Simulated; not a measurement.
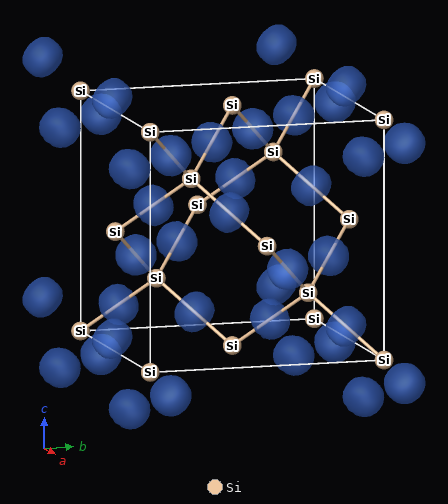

Si. Isosurface of the electron localisation function at 0.9 (blue), seen slightly off an axis. Core shells and regions of very low density are left out. Sticks mark near contacts.

Space group Fd-3m.

Method: DFT PBEsol, scalar-relativistic, plane waves, PAW.

Describe the localisation domains.

Answer. The ELF exceeds this value in 16 regions between bonded Si–Si atoms (shared pairs), counted in one cell of 8 atoms. Regions shared between cells count once.

Values along the shortest contacts:
Si–Si (2.35 Å): the ELF peaks at about 0.95 between the atoms: localised, covalent bonding.

Does the calculation give a band gap?

Answer. It is gapped, with a Kohn–Sham gap of 0.46 eV on the k-point mesh, an upper bound to the gap of this method.

Timing: the PBEsol cell relaxation behind this (2 atoms in its input) took 1.3 s (wall time) on 8 threads of Arm Neoverse V2, with a peak memory of 0.33 GiB. The host was shared, and the program was a development build.
